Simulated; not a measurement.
## KMn$_{2}$F$_{6}$: geometry relaxation (part 1 of 3)

- system: KMn$_{2}$F$_{6}$ (P4/mmm, 9 atoms in the cell)
- method: DFT PBE+U+D3(BJ), scalar-relativistic, plane waves, PAW, Ueff = 3.9 eV on Mn d, spin-polarised

The structure derives from an entry of the Crystallography Open Database. It belongs to a series of runs on one base structure; here: 1 of 2 K taken out, relaxed. Figures and captions count atoms from 1; the log counts them from 0 in places.

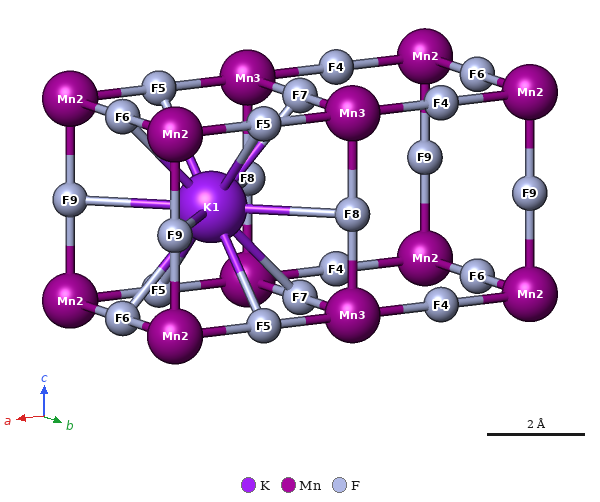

**Figure 1.** The structure as given in the input (ball-and-stick view of the cell of the calculation, seen at an oblique angle; atoms are numbered from 1 in the order of the input).

The input:
```yaml
crystal:
  lattice:
    - [8.4978550024, 0.0, 0.0]
    - [0.0, 4.2489275012, 0.0]
    - [0.0, 0.0, 4.2489275012]
  atoms:
    - { symbol: K, position: [0.75, 0.5, 0.5] }
    - { symbol: Mn, position: [0.0, 0.0, 0.0], spin: 4.45 }
    - { symbol: Mn, position: [0.5, 0.0, 0.0], spin: 4.45 }
    - { symbol: F, position: [0.25, 0.0, 0.0] }
    - { symbol: F, position: [0.75, 0.0, 0.0] }
    - { symbol: F, position: [0.0, 0.5, 0.0] }
    - { symbol: F, position: [0.5, 0.5, 0.0] }
    - { symbol: F, position: [0.5, 0.0, 0.5] }
    - { symbol: F, position: [0.0, 0.0, 0.5] }
basis:
  ecutwfc: 420
kpoints:
  mp_grid: { grid: [2, 4, 4] }
hamiltonian:
  xc: pbe
  dispersion: d3bj
  hubbard: { sites: [{ species: Mn, l: d, u_eff: 3.9 }] }
scf:
  occupations: { method: gaussian, width: 0.1 }
output:
  forces: true
  stress: true
  eigenvalues: true
  populations: true
magnetization:
  spin_polarized: true
relax:
  adjacent_minimum: "off"
  f_tol: 0.0325
  max_steps: 70
  cell: { stress_tol: 0.24 }
```

Command:
```bash
dft run input.yaml --threads 2 --pin off --max-ram 5120MiB --backend cpu --events-out ev --progress --plain --runs-dir out
```

The program's output:
```
K: projections on atomic orbitals take those of the free atom [Ne] 3s2 3p6 4s1, of charge +0.00 (hamiltonian.pseudopotentials.projection_atoms); the dataset's partial waves leave at most 2.3e-7 of an orbital's norm unspanned inside its sphere
Mn: projections on atomic orbitals take those of the free atom [Ne] 3s2 3p6 3d5 4s2, of charge +0.00 (hamiltonian.pseudopotentials.projection_atoms); the dataset's partial waves leave at most 9.0e-7 of an orbital's norm unspanned inside its sphere
F: projections on atomic orbitals take those of the free atom [He] 2s2 2p5, of charge +0.00 (hamiltonian.pseudopotentials.projection_atoms); the dataset's partial waves leave at most 1.6e-8 of an orbital's norm unspanned inside its sphere
Engine: dft, aarch64-unknown-linux-gnu
Pseudopotentials: kind: paw
Pseudopotential: K, paw, valence charge 9, recommended cutoff 420 eV (normal), K.paw
Pseudopotential: Mn, paw, valence charge 15, recommended cutoff 420 eV (normal), Mn.paw
Pseudopotential: F, paw, valence charge 7, recommended cutoff 420 eV (normal), F.paw
Functional definition: PBE
  parameter kappa = 0.804
  parameter beta = 0.06672455060314922
  exchange = pbe_x(kappa = kappa, mu = beta*pi^2/3)
  correlation = pbe_c(beta = beta)
Crystal: 9 atoms, lattice volume = 153.415 Å³
Basis set: ecut = 420 eV, 3013 PW (Γ), exchange–correlation on 120×60×60 points (8 copies of the dense FFT grid, shifted against one another)
Bands: 54, of which v1, the nominal top of the filled ones, is band 41 counted from 1 (40 counted from 0)
Symmetry: 16 space group operations
Space group: P4/mmm (ITA 123), of the structure as read, at distance tolerance 5.4e-5 Å
Magnetic group: BNS 123.339 (UNI 999), of the structure as read, at distance tolerance 5.4e-5 Å
k-points: 12 of 32
Non-local potential: K, projectors of the file, l = 0: 3, l = 1: 2, l = 2: 2
Non-local potential: Mn, projectors of the file, l = 0: 3, l = 1: 2, l = 2: 3, l = 3: 1
Non-local potential: F, projectors of the file, l = 0: 2, l = 1: 2, l = 2: 1
PAW form: soft (Blöchl's): semilocal exchange-correlation on the pseudo side does not see the compensation charge
PAW one-centre angular grid: K, 110 points (default); XC on 64 Gauss nodes
PAW one-centre angular grid: Mn, 590 points (default); XC on 64 Gauss nodes
PAW one-centre angular grid: F, 110 points (default); XC on 64 Gauss nodes
Initial density: superposition of atomic densities (chi_scale 0.1, normalization cell, long waves kept (reshape's long-wave potential 0.89 eV rms))
Starting moments: Σ|m| = 8.9 μB on 2 of 9 sites
Initial wavefunctions: pseudopotential atomic-orbital guess
Functional: x = pbe(κ = 0.804, μ = 0.2195149727645171), c = pbe(β = 0.06672455060314922)
SCF iter   1: F=—  HF=-14233.095291 eV  |F-HF|=—  |Δ(HF+E_count)|=         —  Δρ=4.50e-1 (↑2.16e-1 ↓4.50e-1)  dr2=7.22e2  dr2_m=3.13e1  M=2.443 μB ∫|m|=2.732 μB  β_m=0.30  ethr=3.10e-3  ⟨swp⟩=8.2  Hψ=5913  notcnv=0  defer=4
preconditioner: auto → none  [metal: Δε(μ)=0.004 eV  Ē_g=12.359 eV  σ=0.100 eV  W_gap=0.02  n_scr=38 (ndim 8)  ℏωp=23.8 eV  f_vac=0.170  D(μ)=17.54/eV (n_scr^D=240)  sad-step TF]
SCF iter   2: F=—  HF=-14201.329489 eV  |F-HF|=—  |Δ(HF+E_count)|=    3.18e1  Δρ=1.36e-1 (↑9.26e-2 ↓1.36e-1)  dr2=4.30e1  dr2_m=2.87e0  M=9.000 μB ∫|m|=9.028 μB  β_m=1.00  ethr=3.10e-3  ⟨swp⟩=5.6  Hψ=4387  notcnv=0  defer=102
preconditioner: auto → Kerker (q_TF=auto, 2.453 Å⁻¹)  [metal: Δε(μ)=0.069 eV  Ē_g=14.419 eV  σ=0.100 eV  W_gap=0.35  n_scr=38 (ndim 8)  ℏωp=23.4 eV  f_vac=0.141  D(μ)=1.90/eV (n_scr^D=8)]
spin=Collinear: Kerker preconditioning applied to the charge; magnetization (m = ρ↑ − ρ↓) channel mixes plain (no charge-response kernel on spin).
SCF iter   3: F=—  HF=-14192.612228 eV  |F-HF|=—  |Δ(HF+E_count)|=    8.72e0  Δρ=6.69e-2 (↑5.42e-2 ↓6.69e-2)  dr2=1.59e1  dr2_m=1.69e-1  M=9.000 μB ∫|m|=9.171 μB  β_m=1.00  ethr=3.10e-3  ⟨swp⟩=4.2  Hψ=3183  notcnv=0  defer=105
SCF iter   4: F=—  HF=-14189.712647 eV  |F-HF|=—  |Δ(HF+E_count)|=    2.90e0  Δρ=4.06e-2 (↑4.06e-2 ↓1.97e-2)  dr2=3.83e0  dr2_m=5.36e-1  M=9.000 μB ∫|m|=9.520 μB  β_m=1.00  ethr=3.10e-3  ⟨swp⟩=3.9  Hψ=3310  notcnv=0  defer=120
SCF iter   5: F=—  HF=-14189.577353 eV  |F-HF|=—  |Δ(HF+E_count)|=   1.35e-1  Δρ=1.04e-2 (↑1.04e-2 ↓1.02e-2)  dr2=1.40e0  dr2_m=1.93e-2  M=9.000 μB ∫|m|=9.419 μB  β_m=1.00  ethr=3.10e-3  ⟨swp⟩=2.3  Hψ=2119  notcnv=0  defer=114
SCF iter   6: F=—  HF=-14189.531407 eV  |F-HF|=—  |Δ(HF+E_count)|=   4.59e-2  Δρ=8.50e-3 (↑8.50e-3 ↓8.42e-3)  dr2=5.97e-1  dr2_m=9.58e-4  M=9.000 μB ∫|m|=9.408 μB  β_m=0.30  ethr=1.73e-3  ⟨swp⟩=2.8  Hψ=2809  notcnv=0  defer=126
Mixer restart at iter 6: flushing history
spin-set hold released at iteration 6 (site moments contracting): the magnetisation degrees of freedom join the quasi-Newton model from the next iteration; the mixer history was flushed
SCF iter   7: F=—  HF=-14189.676830 eV  |F-HF|=—  |Δ(HF+E_count)|=   1.45e-1  Δρ=5.73e-3 (↑5.49e-3 ↓5.73e-3)  dr2=4.66e-1  dr2_m=2.08e-3  M=9.000 μB ∫|m|=9.440 μB  β_m=0.65  ethr=7.37e-4  ⟨swp⟩=2.0  Hψ=1359  notcnv=0  defer=126
SCF iter   8: F=—  HF=-14189.839256 eV  |F-HF|=—  |Δ(HF+E_count)|=   1.62e-1  Δρ=3.21e-3 (↑2.72e-3 ↓3.21e-3)  dr2=2.79e-1  dr2_m=3.94e-4  M=9.000 μB ∫|m|=9.493 μB  β_m=0.65  ethr=5.75e-4  ⟨swp⟩=2.7  Hψ=1905  notcnv=0  defer=126
SCF iter   9: F=—  HF=-14189.816860 eV  |F-HF|=—  |Δ(HF+E_count)|=         —  Δρ=2.34e-3 (↑2.34e-3 ↓1.66e-3)  dr2=2.25e-1  dr2_m=6.06e-4  M=9.000 μB ∫|m|=9.518 μB  β_m=0.65  ethr=3.44e-4  ⟨swp⟩=1.8  Hψ=1586  notcnv=0  defer=124
Mixer restart at iter 9: flushing history
SCF iter  10: F=—  HF=-14189.804256 eV  |F-HF|=—  |Δ(HF+E_count)|=   1.26e-2  Δρ=1.76e-3 (↑1.76e-3 ↓1.51e-3)  dr2=1.65e-1  dr2_m=2.27e-4  M=9.000 μB ∫|m|=9.507 μB  β_m=0.52  ethr=2.78e-4  ⟨swp⟩=1.8  Hψ=1325  notcnv=0  defer=124
SCF iter  11: F=—  HF=-14189.792337 eV  |F-HF|=—  |Δ(HF+E_count)|=   1.19e-2  Δρ=2.52e-3 (↑2.52e-3 ↓1.77e-3)  dr2=1.42e-1  dr2_m=5.07e-4  M=9.000 μB ∫|m|=9.516 μB  β_m=0.11  ethr=2.04e-4  ⟨swp⟩=2.1  Hψ=1506  notcnv=0  defer=124
SCF iter  12: F=—  HF=-14189.782156 eV  |F-HF|=—  |Δ(HF+E_count)|=   1.02e-2  Δρ=1.20e-3 (↑1.20e-3 ↓1.16e-3)  dr2=9.39e-2  dr2_m=2.63e-5  M=9.000 μB ∫|m|=9.509 μB  β_m=0.32  ethr=1.75e-4  ⟨swp⟩=1.5  Hψ=1461  notcnv=0  defer=127
SCF iter  13: F=—  HF=-14189.761389 eV  |F-HF|=—  |Δ(HF+E_count)|=   2.08e-2  Δρ=5.19e-4 (↑5.19e-4 ↓3.70e-4)  dr2=9.11e-3  dr2_m=5.87e-5  M=9.000 μB ∫|m|=9.497 μB  β_m=0.50  ethr=1.16e-4  ⟨swp⟩=2.7  Hψ=1775  notcnv=0  defer=127
SCF iter  14: F=—  HF=-14189.759048 eV  |F-HF|=—  |Δ(HF+E_count)|=   2.34e-3  Δρ=2.15e-4 (↑2.15e-4 ↓1.72e-4)  dr2=3.88e-4  dr2_m=1.43e-5  M=9.000 μB ∫|m|=9.493 μB  β_m=0.67  ethr=1.13e-5  ⟨swp⟩=2.2  Hψ=2234  notcnv=0  defer=128
SCF iter  15: F=—  HF=-14189.759099 eV  |F-HF|=—  |Δ(HF+E_count)|=   5.06e-5  Δρ=1.44e-4 (↑1.44e-4 ↓1.05e-4)  dr2=1.72e-4  dr2_m=2.98e-6  M=9.000 μB ∫|m|=9.492 μB  β_m=0.82  ethr=4.78e-7  ⟨swp⟩=1.1  Hψ=1166  notcnv=0  defer=128
SCF iter  16: F=—  HF=-14189.759087 eV  |F-HF|=—  |Δ(HF+E_count)|=   1.17e-5  Δρ=1.02e-4 (↑1.02e-4 ↓5.24e-5)  dr2=2.69e-5  dr2_m=2.44e-6  M=9.000 μB ∫|m|=9.491 μB  β_m=0.91  ethr=2.12e-7  ⟨swp⟩=2.2  Hψ=1740  notcnv=0  defer=128
SCF iter  17: F=—  HF=-14189.759084 eV  |F-HF|=—  |Δ(HF+E_count)|=   3.22e-6  Δρ=2.35e-5 (↑2.35e-5 ↓1.70e-5)  dr2=3.14e-6  dr2_m=4.77e-8  M=9.000 μB ∫|m|=9.491 μB  β_m=0.96  ethr=3.32e-8  ⟨swp⟩=2.0  Hψ=1754  notcnv=0  defer=128
SCF iter  18: F=—  HF=-14189.759083 eV  |F-HF|=—  |Δ(HF+E_count)|=   8.71e-7  Δρ=9.46e-6 (↑9.46e-6 ↓6.08e-6)  dr2=3.83e-7  dr2_m=2.01e-8  M=9.000 μB ∫|m|=9.491 μB  β_m=0.98  ethr=3.88e-9  ⟨swp⟩=2.1  Hψ=1771  notcnv=0  defer=128
SCF iter  19: F=—  HF=-14189.759083 eV  |F-HF|=—  |Δ(HF+E_count)|=   1.68e-7  Δρ=7.04e-6 (↑7.04e-6 ↓5.36e-6)  dr2=1.78e-7  dr2_m=3.46e-9  M=9.000 μB ∫|m|=9.491 μB  β_m=0.93  ethr=4.73e-10  ⟨swp⟩=2.0  Hψ=1896  notcnv=0  defer=128
SCF iter  20: F=-14189.759083 eV  HF=-14189.759083 eV  |F-HF|=1.28e-7  |Δ(HF+E_count)|=   1.23e-7  Δρ=3.65e-6 (↑3.65e-6 ↓2.66e-6)  dr2=6.68e-8  dr2_m=1.22e-9  M=9.000 μB ∫|m|=9.491 μB  ethr=1.23e-10  ⟨swp⟩=13.0  Hψ=6462  notcnv=0
SCF 1 converged in 20 iterations: F = -14189.759083 eV  dr2 = 6.68e-8
  greatest PAW one-centre occupation: 1.002 electrons in one spin orbital (limit 2), on the Mn atom at site 2 (counted from 0), in its partial waves of l = 1
relax step   1: F+E_penalty+E_count = -14189.75908269 eV  Δ(F+E_penalty+E_count) = +0.000e0 eV  max|allowed force component| = 1.864e0 eV/Å  Δτ_max = 0.0000 Å  P = -6.975 GPa  Ω = 153.415 Å³  (20 SCF iters, dr2 threshold 1.00e-7 eV, accepted)
Crystal: 9 atoms, lattice volume = 142.249 Å³
Basis set: ecut = 420 eV, 2763 PW (Γ), exchange–correlation on 120×60×60 points (8 copies of the dense FFT grid, shifted against one another)
Initial density: handed on by an earlier stage of this run
Starting moments: Σ|m| = 8.9 μB on 2 of 9 sites; this step starts from the density that it was given
Initial wavefunctions: those handed on with the density
iter 1 solved again at ethr=7.43e-4 eV; its pass at ethr=3.10e-3 eV (dr2=6.02e-1 eV) is discarded
```

Run time: the PBE+U+D3(BJ) cell relaxation behind this (9 atoms in its input) took 52 s of wall time on 2 threads of Arm Neoverse V2, with a peak memory of 0.58 GiB. The host was shared with other jobs. The program was a development build.
